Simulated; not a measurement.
**Run report: C$_{9}$H, single-point calculation (part 1 of 3)**

C$_{9}$H (slab, 10 atoms in the cell), computed with DFT, PBEsol, dispersion d4, plane waves, PAW, spin-polarised.

The structure derives from an entry of the Crystallography Open Database. Figures and captions count atoms from 1; the log counts them from 0 in places.

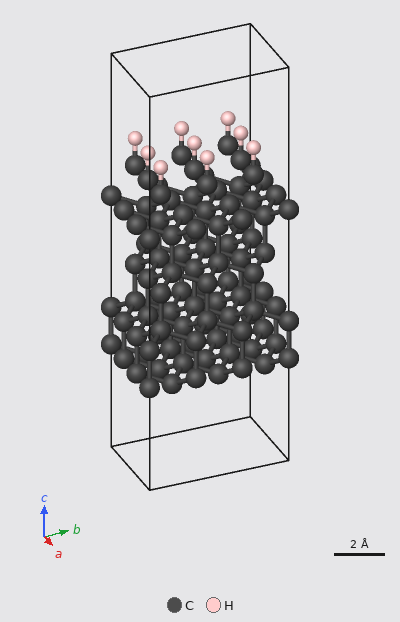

**Figure 1.** The structure as given in the input (ball-and-stick view of the 3 × 3 repeat of the cell, with the vacuum cut short, seen slightly off an axis). An atom can appear more than once, as a periodic image.

Input:
```yaml
crystal:
  lattice:
    - [2.5129226041, 0.0, 0.0]
    - [-1.2564613021, 2.1762548129, 0.0]
    - [0.0, 0.0, 26.7683263218]
  atoms:
    - { symbol: C, position: [0.3333333333, 0.6666666667, 0.3175394642] }
    - { symbol: C, position: [0.0, 0.0, 0.3367019689] }
    - { symbol: C, position: [0.0, 0.0, 0.394189483] }
    - { symbol: C, position: [0.6666666667, 0.3333333333, 0.4133519877] }
    - { symbol: C, position: [0.6666666667, 0.3333333333, 0.4709714106] }
    - { symbol: C, position: [0.3333333333, 0.6666666667, 0.4900672239] }
    - { symbol: C, position: [0.3333333333, 0.6666666667, 0.5480802546] }
    - { symbol: C, position: [0.0, 0.0, 0.5672088466] }
    - { symbol: C, position: [0.6666666667, 0.3333333333, 0.6243300944], spin: 1.0 }
    - { symbol: H, position: [0.6666666667, 0.3333333333, 0.6660014243] }
basis:
  ecutwfc: 420
kpoints:
  mp_grid: { grid: [12, 12, 1] }
hamiltonian:
  xc: pbesol
  dispersion: d4
scf:
  occupations: { method: gaussian, width: 0.05 }
  lower_state_search: standard
output:
  forces: true
  eigenvalues: true
magnetization:
  spin_polarized: true
efield:
  axis: 3
  dipole_correction: true
  ramp_width: 0.04
```

Run on 2 threads of Intel Xeon @ 2.90GHz (Ice Lake), 16 GiB of memory available, shared host.

Run as:
```bash
dft run input.yaml --threads 2 --pin off --max-ram 5120MiB --backend cpu --events-out ev --progress --plain --runs-dir out
```

Output:
```
Engine: dft, x86_64-unknown-linux-gnu
Pseudopotentials: kind: paw
Pseudopotential: C, paw, valence charge 4, recommended cutoff 420 eV (normal), C.paw
Pseudopotential: H, paw, valence charge 1, recommended cutoff 420 eV (normal), H.paw
Functional definition: PBEsol
  exchange = pbesol_x
  correlation = pbesol_c
Crystal: 10 atoms, lattice volume = 146.390 Å³
Basis set: ecut = 420 eV, 2867 PW (Γ), exchange–correlation on 36×36×360 points (8 copies of the dense FFT grid, shifted against one another)
Bands: 29, of which v1, the nominal top of the filled ones, is band 19 counted from 1 (18 counted from 0)
Symmetry: 6 space group operations
k-points: 19 of 144 (time reversal used)
Non-local potential: C, projectors of the file, l = 0: 2, l = 1: 2, l = 2: 1
Non-local potential: H, projectors of the file, l = 0: 2, l = 1: 1
PAW form: soft (Blöchl's): semilocal exchange-correlation on the pseudo side does not see the compensation charge
PAW frozen core: C, regenerated for the run's functional, and the local potential with it (the file was generated under x = pbe(κ = 0.804, μ = 0.2195149727645171), c = pbe(β = 0.06672455060314922))
PAW one-centre angular grid: C, 110 points (default); XC on 64 Gauss nodes
PAW one-centre angular grid: H, 110 points (default); XC on 64 Gauss nodes
Initial density: superposition of atomic densities (neutral atoms: chi_scale 0, normalization atom)
Starting moments: Σ|m| = 1 μB on 1 of 10 sites
Initial wavefunctions: pseudopotential atomic-orbital guess
Functional: x = pbesol(κ = 0.804, μ = 0.12345679012345678), c = pbesol(β = 0.046)
```

The run behind this (10 atoms in its input) needed 22 s (wall time) on 2 threads of Intel Xeon Platinum 8375C (Ice Lake). The machine was shared with other jobs. The program was a development build.
